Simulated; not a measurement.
# How the field shapes the ⁴³Ca line of CaC₂

CaC₂, orthorhombic, space group Immm (No. 71). The field gradients at the nuclei come from a PBE calculation by the program. ⁴³Ca has spin 7/2. Drawn is its central transition under fast spinning, to second order in the quadrupolar coupling, with 0.25 ppm of broadening; dotted lines mark the isotropic shift.

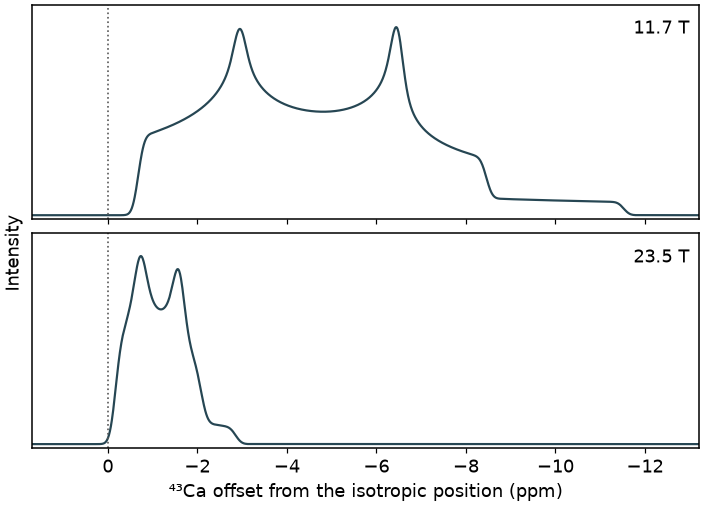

| site | neighbours | atoms in the computed cell | C_Q (MHz) | η |
| --- | --- | --- | --- | --- |
| Ca | eight C at 2.62 to 2.75 Å | 1 | 1.41 | 0.35 |

The steps and horns of the line aren't separate sites; they belong to crystallites turned differently against the field. The second-order effect pulls the line to the right of its isotropic position, the centre of gravity of Ca by 4.7 ppm at 11.7 T and by 1.2 ppm at 23.5 T. In ppm it falls with the square of the field, so the line also narrows by the same factor, 4.0. The structure is taken as given: this run doesn't tell whether it is the form that the compound takes at room conditions.

The run (SCF and fields at the nuclei, PBE, CaC2, 3 atoms, k-mesh 8×8×8, cutoff 420 eV) took 1.4 s on 2 threads of Arm Neoverse V2, shared host.
